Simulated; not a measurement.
# GaH₂+ (triplet): SPW92, PBE, r2SCAN over a scan of the distance Ga1–H2, cc-pVTZ

How well do these functionals follow the top wave-function level for GaH₂+ (triplet) over a scan of the distance Ga1–H2?

Program: an electronic-structure code, Gaussian basis. Level of theory: cc-pVTZ, all electrons in the functionals. These are calculated values, not measurements.

To be run: SPW92, PBE, r2SCAN, at 1.380 Å; 1.630 Å; 1.768 Å; 1.928 Å; 2.146 Å; 2.436 Å; 2.795 Å; 3.258 Å; 3.940 Å; 4.832 Å; 6.114 Å.

24 further runs of the same task are left out: 3 for a known fault of the program, 16 that didn't finish, 5 set aside as unsound or not needed.

## Step 1: What is computed

The geometry derives from a PBE0/def2-TZVP stationary point (not a proven minimum). One bond is set to the value named and the two fragments are kept rigid. No spin-orbit coupling is included. The filled d shell of Ga may be among the frozen orbitals whatever the setting's name suggests; the logs give the count.

3 atoms, charge 1, spin multiplicity 3.

Atoms are counted from 1 here; the program's logs count them from 0.

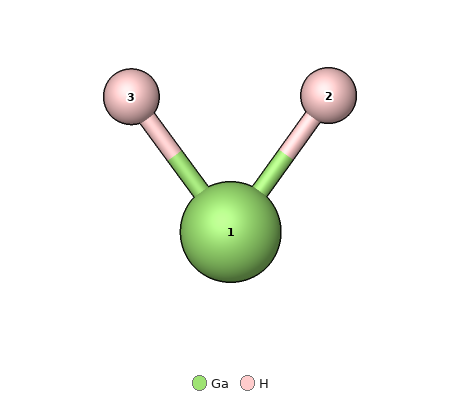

The geometry (gallium green, hydrogen pink); atoms are numbered from 1 in the order of the file.

No dispersion term is added.

The geometry shown and the zero of energy belong to the point 1.768 Å. The yardstick, FCI, and other wave-function levels (R restricted, U unrestricted, valence and pair active spaces) come from earlier runs.

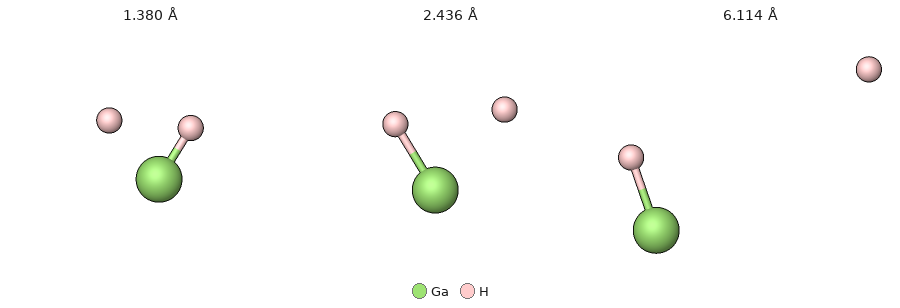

Three points of the scan; sticks are drawn by distance.

## Step 2: SPW92, 1.380 Å

in.yaml reads:

```yaml
crystal:
  periodic: [false, false, false]
  atoms:
    - {symbol: Ga, position_ang: [0.000000, 0.003202, -0.035803]}
    - {symbol: H, position_ang: [0.000000, 0.813531, 1.081232]}
    - {symbol: H, position_ang: [0.000000, -1.035050, 1.395423]}
basis:
  gaussian: {orbitals: cc-pVTZ}
total_charge: 1
magnetization: {spin_polarized: true, initial_magnetization: 2}
hamiltonian: {xc: {name: SPW92}}
```

The run is started by

```
$ dft run in.yaml --threads 1 --pin off --events-out ev --progress --plain --max-ram 2393MiB
```

The log of the run:

```text
Functional definition: SPW92
  name "SPW92"
  cite "Dirac, Proc. Camb. Phil. Soc. 26, 376 (1930) doi:10.1017/S0305004100016108"
  cite "Slater, Phys. Rev. 81, 385 (1951) doi:10.1103/PhysRev.81.385"
  cite "Perdew & Wang, Phys. Rev. B 45, 13244 (1992) doi:10.1103/PhysRevB.45.13244"
  exchange = slater_x
  correlation = pw_c
483 factors; their error is unknown
mean field evaluation 1: about -52314.4707 eV, gradient 1.6e1 eV
mean field evaluation 2: about -52314.3727 eV, gradient 1.7e1 eV
mean field evaluation 4: about -52315.7283 eV, gradient 6.3e-1 eV
mean field evaluation 8: about -52315.7235 eV, gradient 7.8e-2 eV
mean field -52315.72357200 eV, -1922.5673803998 hartree, gradient 5.2e-5 eV, S^2 2.002706; 0 other end points of the search recorded, 0 dependent functions left out
reference -52315.72360625 eV, -1922.5673816584 hartree; 17, 15 occupied and 54, 56 virtual orbitals, 483 factors
Total energy: -52315.72360625 eV, -1922.5673816584 hartree
```

Run time: 0.69 s. Hardware: 1 thread of Intel Xeon Platinum 8259CL at 2.50GHz, shared host.

From the report: ⟨S²⟩ of the determinant 2.003 (pure triplet: 2.00).

## Step 3: SPW92, 1.630 Å

in.yaml reads:

```yaml
crystal:
  periodic: [false, false, false]
  atoms:
    - {symbol: Ga, position_ang: [0.000000, 0.001140, -0.038647]}
    - {symbol: H, position_ang: [0.000000, 0.958267, 1.280750]}
    - {symbol: H, position_ang: [0.000000, -1.037112, 1.392579]}
basis:
  gaussian: {orbitals: cc-pVTZ}
total_charge: 1
magnetization: {spin_polarized: true, initial_magnetization: 2}
hamiltonian: {xc: {name: SPW92}}
```

Launched as before.

The log of the run, shortened:

```text
Functional definition: SPW92
  name "SPW92"
  cite "Dirac, Proc. Camb. Phil. Soc. 26, 376 (1930) doi:10.1017/S0305004100016108"
  cite "Slater, Phys. Rev. 81, 385 (1951) doi:10.1103/PhysRev.81.385"
  cite "Perdew & Wang, Phys. Rev. B 45, 13244 (1992) doi:10.1103/PhysRevB.45.13244"
[...]
483 factors; their error is unknown
[...]
mean field -52316.31780344 eV, -1922.5892180024 hartree, gradient 6.1e-5 eV, S^2 2.003800; 0 other end points of the search recorded, 0 dependent functions left out
reference -52316.31783772 eV, -1922.5892192624 hartree; 17, 15 occupied and 54, 56 virtual orbitals, 483 factors
Total energy: -52316.31783772 eV, -1922.5892192624 hartree
```

It took 0.72 s on 1 thread of Intel Xeon Platinum 8259CL at 2.50GHz, shared host.

From the report: ⟨S²⟩ of the determinant 2.004 (pure triplet: 2.00).

## Step 4: SPW92, 1.768 Å

in.yaml reads:

```yaml
crystal:
  periodic: [false, false, false]
  atoms:
    - {symbol: Ga, position_ang: [0.000000, 0.000000, -0.040218]}
    - {symbol: H, position_ang: [0.000000, 1.038252, 1.391008]}
    - {symbol: H, position_ang: [0.000000, -1.038252, 1.391008]}
basis:
  gaussian: {orbitals: cc-pVTZ}
total_charge: 1
magnetization: {spin_polarized: true, initial_magnetization: 2}
hamiltonian: {xc: {name: SPW92}}
```

Launched as before.

The log of the run, shortened:

```text
Functional definition: SPW92
  name "SPW92"
  cite "Dirac, Proc. Camb. Phil. Soc. 26, 376 (1930) doi:10.1017/S0305004100016108"
  cite "Slater, Phys. Rev. 81, 385 (1951) doi:10.1103/PhysRev.81.385"
  cite "Perdew & Wang, Phys. Rev. B 45, 13244 (1992) doi:10.1103/PhysRevB.45.13244"
[...]
483 factors; their error is unknown
[...]
mean field -52316.35616199 eV, -1922.5906276532 hartree, gradient 4.6e-6 eV, S^2 2.004380; 0 other end points of the search recorded, 0 dependent functions left out
reference -52316.35619660 eV, -1922.5906289252 hartree; 17, 15 occupied and 54, 56 virtual orbitals, 483 factors
Total energy: -52316.35619660 eV, -1922.5906289252 hartree
```

Wall time 0.69 s (1 thread of Intel Xeon Platinum 8259CL at 2.50GHz, shared host).

From the report: ⟨S²⟩ of the determinant 2.004 (pure triplet: 2.00).

## Step 5: SPW92, 1.928 Å

in.yaml reads:

```yaml
crystal:
  periodic: [false, false, false]
  atoms:
    - {symbol: Ga, position_ang: [0.000000, -0.001319, -0.042036]}
    - {symbol: H, position_ang: [0.000000, 1.130793, 1.518575]}
    - {symbol: H, position_ang: [0.000000, -1.039571, 1.389190]}
basis:
  gaussian: {orbitals: cc-pVTZ}
total_charge: 1
magnetization: {spin_polarized: true, initial_magnetization: 2}
hamiltonian: {xc: {name: SPW92}}
```

Same command.

The log of the run, shortened:

```text
Functional definition: SPW92
  name "SPW92"
  cite "Dirac, Proc. Camb. Phil. Soc. 26, 376 (1930) doi:10.1017/S0305004100016108"
  cite "Slater, Phys. Rev. 81, 385 (1951) doi:10.1103/PhysRev.81.385"
  cite "Perdew & Wang, Phys. Rev. B 45, 13244 (1992) doi:10.1103/PhysRevB.45.13244"
[...]
483 factors; their error is unknown
[...]
mean field -52316.31386677 eV, -1922.5890733327 hartree, gradient 1.5e-5 eV, S^2 2.004737; 0 other end points of the search recorded, 0 dependent functions left out
reference -52316.31390124 eV, -1922.5890745992 hartree; 17, 15 occupied and 54, 56 virtual orbitals, 483 factors
Total energy: -52316.31390124 eV, -1922.5890745992 hartree
```

It took 0.66 s on 1 thread of Intel Xeon Platinum 8259CL at 2.50GHz, shared host.

From the report: ⟨S²⟩ of the determinant 2.005 (pure triplet: 2.00).

From 1.768 Å: +1.0 kcal/mol.

## Step 6: SPW92, 2.146 Å

in.yaml reads:

```yaml
crystal:
  periodic: [false, false, false]
  atoms:
    - {symbol: Ga, position_ang: [0.000000, -0.003117, -0.044515]}
    - {symbol: H, position_ang: [0.000000, 1.257003, 1.692555]}
    - {symbol: H, position_ang: [0.000000, -1.041369, 1.386711]}
basis:
  gaussian: {orbitals: cc-pVTZ}
total_charge: 1
magnetization: {spin_polarized: true, initial_magnetization: 2}
hamiltonian: {xc: {name: SPW92}}
```

Launched as before.

The log of the run, shortened:

```text
Functional definition: SPW92
  name "SPW92"
  cite "Dirac, Proc. Camb. Phil. Soc. 26, 376 (1930) doi:10.1017/S0305004100016108"
  cite "Slater, Phys. Rev. 81, 385 (1951) doi:10.1103/PhysRev.81.385"
  cite "Perdew & Wang, Phys. Rev. B 45, 13244 (1992) doi:10.1103/PhysRevB.45.13244"
[...]
483 factors; their error is unknown
[...]
mean field -52316.21618908 eV, -1922.5854837437 hartree, gradient 1.3e-5 eV, S^2 2.004631; 0 other end points of the search recorded, 0 dependent functions left out
reference -52316.21622394 eV, -1922.5854850248 hartree; 17, 15 occupied and 54, 56 virtual orbitals, 483 factors
Total energy: -52316.21622394 eV, -1922.5854850248 hartree
```

Wall time 0.69 s (1 thread of Intel Xeon Platinum 8259CL at 2.50GHz, shared host).

From the report: ⟨S²⟩ of the determinant 2.005 (pure triplet: 2.00).

From 1.768 Å: +3.2 kcal/mol.

## Step 7: SPW92, 2.436 Å

in.yaml reads:

```yaml
crystal:
  periodic: [false, false, false]
  atoms:
    - {symbol: Ga, position_ang: [0.000000, -0.005510, -0.047813]}
    - {symbol: H, position_ang: [0.000000, 1.424897, 1.923996]}
    - {symbol: H, position_ang: [0.000000, -1.043762, 1.383413]}
basis:
  gaussian: {orbitals: cc-pVTZ}
total_charge: 1
magnetization: {spin_polarized: true, initial_magnetization: 2}
hamiltonian: {xc: {name: SPW92}}
```

The command is unchanged.

The log of the run, shortened:

```text
Functional definition: SPW92
  name "SPW92"
  cite "Dirac, Proc. Camb. Phil. Soc. 26, 376 (1930) doi:10.1017/S0305004100016108"
  cite "Slater, Phys. Rev. 81, 385 (1951) doi:10.1103/PhysRev.81.385"
  cite "Perdew & Wang, Phys. Rev. B 45, 13244 (1992) doi:10.1103/PhysRevB.45.13244"
[...]
483 factors; their error is unknown
[...]
mean field -52316.09172582 eV, -1922.5809098033 hartree, gradient 2.2e-5 eV, S^2 2.004211; 0 other end points of the search recorded, 0 dependent functions left out
reference -52316.09176087 eV, -1922.5809110912 hartree; 17, 15 occupied and 54, 56 virtual orbitals, 483 factors
Total energy: -52316.09176087 eV, -1922.5809110912 hartree
```

Run time: 0.69 s. Hardware: 1 thread of Intel Xeon Platinum 8259CL at 2.50GHz, shared host.

From the report: ⟨S²⟩ of the determinant 2.004 (pure triplet: 2.00).

From 1.768 Å: +6.1 kcal/mol.

## Step 8: SPW92, 2.795 Å

in.yaml reads:

```yaml
crystal:
  periodic: [false, false, false]
  atoms:
    - {symbol: Ga, position_ang: [0.000000, -0.008472, -0.051896]}
    - {symbol: H, position_ang: [0.000000, 1.632738, 2.210505]}
    - {symbol: H, position_ang: [0.000000, -1.046724, 1.379330]}
basis:
  gaussian: {orbitals: cc-pVTZ}
total_charge: 1
magnetization: {spin_polarized: true, initial_magnetization: 2}
hamiltonian: {xc: {name: SPW92}}
```

The command is unchanged.

The log of the run, shortened:

```text
Functional definition: SPW92
  name "SPW92"
  cite "Dirac, Proc. Camb. Phil. Soc. 26, 376 (1930) doi:10.1017/S0305004100016108"
  cite "Slater, Phys. Rev. 81, 385 (1951) doi:10.1103/PhysRev.81.385"
  cite "Perdew & Wang, Phys. Rev. B 45, 13244 (1992) doi:10.1103/PhysRevB.45.13244"
[...]
483 factors; their error is unknown
[...]
mean field -52315.96429931 eV, -1922.5762269653 hartree, gradient 2.5e-5 eV, S^2 2.004029; 0 other end points of the search recorded, 0 dependent functions left out
reference -52315.96433527 eV, -1922.5762282868 hartree; 17, 15 occupied and 54, 56 virtual orbitals, 483 factors
Total energy: -52315.96433527 eV, -1922.5762282868 hartree
```

Wall time 0.66 s (1 thread of Intel Xeon Platinum 8259CL at 2.50GHz, shared host).

From the report: ⟨S²⟩ of the determinant 2.004 (pure triplet: 2.00).

From 1.768 Å: +9.0 kcal/mol.

## Step 9: SPW92, 3.258 Å

in.yaml reads:

```yaml
crystal:
  periodic: [false, false, false]
  atoms:
    - {symbol: Ga, position_ang: [0.000000, -0.012291, -0.057162]}
    - {symbol: H, position_ang: [0.000000, 1.900789, 2.580012]}
    - {symbol: H, position_ang: [0.000000, -1.050543, 1.374064]}
basis:
  gaussian: {orbitals: cc-pVTZ}
total_charge: 1
magnetization: {spin_polarized: true, initial_magnetization: 2}
hamiltonian: {xc: {name: SPW92}}
```

Launched as before.

The log of the run, shortened:

```text
Functional definition: SPW92
  name "SPW92"
  cite "Dirac, Proc. Camb. Phil. Soc. 26, 376 (1930) doi:10.1017/S0305004100016108"
  cite "Slater, Phys. Rev. 81, 385 (1951) doi:10.1103/PhysRev.81.385"
  cite "Perdew & Wang, Phys. Rev. B 45, 13244 (1992) doi:10.1103/PhysRevB.45.13244"
[...]
483 factors; their error is unknown
[...]
mean field -52315.84004909 eV, -1922.5716608539 hartree, gradient 2.1e-5 eV, S^2 2.004092; 0 other end points of the search recorded, 0 dependent functions left out
reference -52315.84008559 eV, -1922.5716621954 hartree; 17, 15 occupied and 54, 56 virtual orbitals, 483 factors
Total energy: -52315.84008559 eV, -1922.5716621954 hartree
```

Run time: 0.66 s. Hardware: 1 thread of Intel Xeon Platinum 8259CL at 2.50GHz, shared host.

From the report: ⟨S²⟩ of the determinant 2.004 (pure triplet: 2.00).

From 1.768 Å: +11.9 kcal/mol.

## Step 10: SPW92, 3.940 Å

in.yaml reads:

```yaml
crystal:
  periodic: [false, false, false]
  atoms:
    - {symbol: Ga, position_ang: [0.000000, -0.017918, -0.064918]}
    - {symbol: H, position_ang: [0.000000, 2.295630, 3.124298]}
    - {symbol: H, position_ang: [0.000000, -1.056170, 1.366308]}
basis:
  gaussian: {orbitals: cc-pVTZ}
total_charge: 1
magnetization: {spin_polarized: true, initial_magnetization: 2}
hamiltonian: {xc: {name: SPW92}}
```

Same command.

The log of the run, shortened:

```text
Functional definition: SPW92
  name "SPW92"
  cite "Dirac, Proc. Camb. Phil. Soc. 26, 376 (1930) doi:10.1017/S0305004100016108"
  cite "Slater, Phys. Rev. 81, 385 (1951) doi:10.1103/PhysRev.81.385"
  cite "Perdew & Wang, Phys. Rev. B 45, 13244 (1992) doi:10.1103/PhysRevB.45.13244"
[...]
483 factors; their error is unknown
[...]
mean field -52315.73333772 eV, -1922.5677392836 hartree, gradient 2.7e-5 eV, S^2 2.004214; 0 other end points of the search recorded, 0 dependent functions left out
reference -52315.73337511 eV, -1922.5677406577 hartree; 17, 15 occupied and 54, 56 virtual orbitals, 483 factors
Total energy: -52315.73337511 eV, -1922.5677406577 hartree
```

Run time: 0.66 s. Hardware: 1 thread of Intel Xeon Platinum 8259CL at 2.50GHz, shared host.

From the report: ⟨S²⟩ of the determinant 2.004 (pure triplet: 2.00).

From 1.768 Å: +14.4 kcal/mol.

## Step 11: SPW92, 4.832 Å

in.yaml reads:

```yaml
crystal:
  periodic: [false, false, false]
  atoms:
    - {symbol: Ga, position_ang: [0.000000, -0.025277, -0.075062]}
    - {symbol: H, position_ang: [0.000000, 2.812048, 3.836179]}
    - {symbol: H, position_ang: [0.000000, -1.063529, 1.356164]}
basis:
  gaussian: {orbitals: cc-pVTZ}
total_charge: 1
magnetization: {spin_polarized: true, initial_magnetization: 2}
hamiltonian: {xc: {name: SPW92}}
```

Launched as before.

The log of the run, shortened:

```text
Functional definition: SPW92
  name "SPW92"
  cite "Dirac, Proc. Camb. Phil. Soc. 26, 376 (1930) doi:10.1017/S0305004100016108"
  cite "Slater, Phys. Rev. 81, 385 (1951) doi:10.1103/PhysRev.81.385"
  cite "Perdew & Wang, Phys. Rev. B 45, 13244 (1992) doi:10.1103/PhysRevB.45.13244"
[...]
483 factors; their error is unknown
[...]
mean field -52315.67957506 eV, -1922.5657635423 hartree, gradient 1.4e-5 eV, S^2 2.004284; 0 other end points of the search recorded, 0 dependent functions left out
reference -52315.67961461 eV, -1922.5657649957 hartree; 17, 15 occupied and 54, 56 virtual orbitals, 483 factors
Total energy: -52315.67961461 eV, -1922.5657649957 hartree
```

It took 0.66 s on 1 thread of Intel Xeon Platinum 8259CL at 2.50GHz, shared host.

From the report: ⟨S²⟩ of the determinant 2.004 (pure triplet: 2.00).

From 1.768 Å: +15.6 kcal/mol.

## Step 12: SPW92, 6.114 Å

in.yaml reads:

```yaml
crystal:
  periodic: [false, false, false]
  atoms:
    - {symbol: Ga, position_ang: [0.000000, -0.035854, -0.089642]}
    - {symbol: H, position_ang: [0.000000, 3.554255, 4.859308]}
    - {symbol: H, position_ang: [0.000000, -1.074106, 1.341584]}
basis:
  gaussian: {orbitals: cc-pVTZ}
total_charge: 1
magnetization: {spin_polarized: true, initial_magnetization: 2}
hamiltonian: {xc: {name: SPW92}}
```

The command is unchanged.

The log of the run, shortened:

```text
Functional definition: SPW92
  name "SPW92"
  cite "Dirac, Proc. Camb. Phil. Soc. 26, 376 (1930) doi:10.1017/S0305004100016108"
  cite "Slater, Phys. Rev. 81, 385 (1951) doi:10.1103/PhysRev.81.385"
  cite "Perdew & Wang, Phys. Rev. B 45, 13244 (1992) doi:10.1103/PhysRevB.45.13244"
[...]
483 factors; their error is unknown
[...]
mean field -52315.66272961 eV, -1922.5651444835 hartree, gradient 2.4e-6 eV, S^2 2.004299; 3 other end points of the search recorded, 0 dependent functions left out
reference -52315.66277198 eV, -1922.5651460403 hartree; 17, 15 occupied and 54, 56 virtual orbitals, 483 factors
Total energy: -52315.66277198 eV, -1922.5651460403 hartree
```

Run time: 0.84 s. Hardware: 1 thread of Intel Xeon Platinum 8259CL at 2.50GHz, shared host.

From the report: ⟨S²⟩ of the determinant 2.004 (pure triplet: 2.00).

From 1.768 Å: +16.0 kcal/mol.

## Step 13: PBE, 1.380 Å

in.yaml reads:

```yaml
crystal:
  periodic: [false, false, false]
  atoms:
    - {symbol: Ga, position_ang: [0.000000, 0.003202, -0.035803]}
    - {symbol: H, position_ang: [0.000000, 0.813531, 1.081232]}
    - {symbol: H, position_ang: [0.000000, -1.035050, 1.395423]}
basis:
  gaussian: {orbitals: cc-pVTZ}
total_charge: 1
magnetization: {spin_polarized: true, initial_magnetization: 2}
hamiltonian: {xc: {name: PBE}}
output: {orbitals: {seedname: orbitals}}
```

Launched as before.

The log of the run, shortened:

```text
Functional definition: PBE
  name "PBE"
  cite "Perdew, Burke & Ernzerhof, Phys. Rev. Lett. 77, 3865 (1996) doi:10.1103/PhysRevLett.77.3865"
  parent pbe
[...]
483 factors; their error is unknown
[...]
mean field -52391.03260912 eV, -1925.3349364678 hartree, gradient 1.3e-5 eV, S^2 2.005043; 0 other end points of the search recorded, 0 dependent functions left out
reference -52391.03265136 eV, -1925.3349380200 hartree; 17, 15 occupied and 54, 56 virtual orbitals, 483 factors
Total energy: -52391.03265136 eV, -1925.3349380200 hartree
```

Run time: 1.3 s. Hardware: 1 thread of Intel Xeon Platinum 8259CL at 2.50GHz, shared host.

From the report: ⟨S²⟩ of the determinant 2.005 (pure triplet: 2.00).

## Step 14: PBE, 1.630 Å

in.yaml reads:

```yaml
crystal:
  periodic: [false, false, false]
  atoms:
    - {symbol: Ga, position_ang: [0.000000, 0.001140, -0.038647]}
    - {symbol: H, position_ang: [0.000000, 0.958267, 1.280750]}
    - {symbol: H, position_ang: [0.000000, -1.037112, 1.392579]}
basis:
  gaussian: {orbitals: cc-pVTZ}
total_charge: 1
magnetization: {spin_polarized: true, initial_magnetization: 2}
hamiltonian: {xc: {name: PBE}}
output: {orbitals: {seedname: orbitals}}
```

Launched as before.

The log of the run, shortened:

```text
Functional definition: PBE
  name "PBE"
  cite "Perdew, Burke & Ernzerhof, Phys. Rev. Lett. 77, 3865 (1996) doi:10.1103/PhysRevLett.77.3865"
  parent pbe
[...]
483 factors; their error is unknown
[...]
mean field -52391.65892722 eV, -1925.3579532333 hartree, gradient 1.3e-5 eV, S^2 2.007402; 0 other end points of the search recorded, 0 dependent functions left out
reference -52391.65896973 eV, -1925.3579547958 hartree; 17, 15 occupied and 54, 56 virtual orbitals, 483 factors
Total energy: -52391.65896973 eV, -1925.3579547958 hartree
```

Run time: 1.2 s. Hardware: 1 thread of Intel Xeon Platinum 8259CL at 2.50GHz, shared host.

From the report: ⟨S²⟩ of the determinant 2.007 (pure triplet: 2.00).

## Step 15: PBE, 1.768 Å

in.yaml reads:

```yaml
crystal:
  periodic: [false, false, false]
  atoms:
    - {symbol: Ga, position_ang: [0.000000, 0.000000, -0.040218]}
    - {symbol: H, position_ang: [0.000000, 1.038252, 1.391008]}
    - {symbol: H, position_ang: [0.000000, -1.038252, 1.391008]}
basis:
  gaussian: {orbitals: cc-pVTZ}
total_charge: 1
magnetization: {spin_polarized: true, initial_magnetization: 2}
hamiltonian: {xc: {name: PBE}}
output: {orbitals: {seedname: orbitals}}
```

Same command.

The log of the run, shortened:

```text
Functional definition: PBE
  name "PBE"
  cite "Perdew, Burke & Ernzerhof, Phys. Rev. Lett. 77, 3865 (1996) doi:10.1103/PhysRevLett.77.3865"
  parent pbe
[...]
483 factors; their error is unknown
[...]
mean field -52391.71822400 eV, -1925.3601323500 hartree, gradient 1.1e-5 eV, S^2 2.008779; 0 other end points of the search recorded, 0 dependent functions left out
reference -52391.71826702 eV, -1925.3601339307 hartree; 17, 15 occupied and 54, 56 virtual orbitals, 483 factors
Total energy: -52391.71826702 eV, -1925.3601339307 hartree
```

Wall time 1.3 s (1 thread of Intel Xeon Platinum 8259CL at 2.50GHz, shared host).

From the report: ⟨S²⟩ of the determinant 2.009 (pure triplet: 2.00).

## Step 16: PBE, 1.928 Å

in.yaml reads:

```yaml
crystal:
  periodic: [false, false, false]
  atoms:
    - {symbol: Ga, position_ang: [0.000000, -0.001319, -0.042036]}
    - {symbol: H, position_ang: [0.000000, 1.130793, 1.518575]}
    - {symbol: H, position_ang: [0.000000, -1.039571, 1.389190]}
basis:
  gaussian: {orbitals: cc-pVTZ}
total_charge: 1
magnetization: {spin_polarized: true, initial_magnetization: 2}
hamiltonian: {xc: {name: PBE}}
output: {orbitals: {seedname: orbitals}}
```

The command is unchanged.

The log of the run, shortened:

```text
Functional definition: PBE
  name "PBE"
  cite "Perdew, Burke & Ernzerhof, Phys. Rev. Lett. 77, 3865 (1996) doi:10.1103/PhysRevLett.77.3865"
  parent pbe
[...]
483 factors; their error is unknown
[...]
mean field -52391.70643066 eV, -1925.3596989528 hartree, gradient 1.2e-5 eV, S^2 2.009756; 0 other end points of the search recorded, 0 dependent functions left out
reference -52391.70647368 eV, -1925.3597005337 hartree; 17, 15 occupied and 54, 56 virtual orbitals, 483 factors
Total energy: -52391.70647368 eV, -1925.3597005337 hartree
```

Run time: 1.3 s. Hardware: 1 thread of Intel Xeon Platinum 8259CL at 2.50GHz, shared host.

From the report: ⟨S²⟩ of the determinant 2.010 (pure triplet: 2.00).

From 1.768 Å: +0.3 kcal/mol.

## Step 17: PBE, 2.146 Å

in.yaml reads:

```yaml
crystal:
  periodic: [false, false, false]
  atoms:
    - {symbol: Ga, position_ang: [0.000000, -0.003117, -0.044515]}
    - {symbol: H, position_ang: [0.000000, 1.257003, 1.692555]}
    - {symbol: H, position_ang: [0.000000, -1.041369, 1.386711]}
basis:
  gaussian: {orbitals: cc-pVTZ}
total_charge: 1
magnetization: {spin_polarized: true, initial_magnetization: 2}
hamiltonian: {xc: {name: PBE}}
output: {orbitals: {seedname: orbitals}}
```

Launched as before.

The log of the run, shortened:

```text
Functional definition: PBE
  name "PBE"
  cite "Perdew, Burke & Ernzerhof, Phys. Rev. Lett. 77, 3865 (1996) doi:10.1103/PhysRevLett.77.3865"
  parent pbe
[...]
483 factors; their error is unknown
[...]
mean field -52391.65860678 eV, -1925.3579414574 hartree, gradient 2.8e-5 eV, S^2 2.009700; 0 other end points of the search recorded, 0 dependent functions left out
reference -52391.65865045 eV, -1925.3579430625 hartree; 17, 15 occupied and 54, 56 virtual orbitals, 483 factors
Total energy: -52391.65865045 eV, -1925.3579430625 hartree
```

Wall time 1.3 s (1 thread of Intel Xeon Platinum 8259CL at 2.50GHz, shared host).

From the report: ⟨S²⟩ of the determinant 2.010 (pure triplet: 2.00).

From 1.768 Å: +1.4 kcal/mol.

(Part 1 of 3 ends here.)
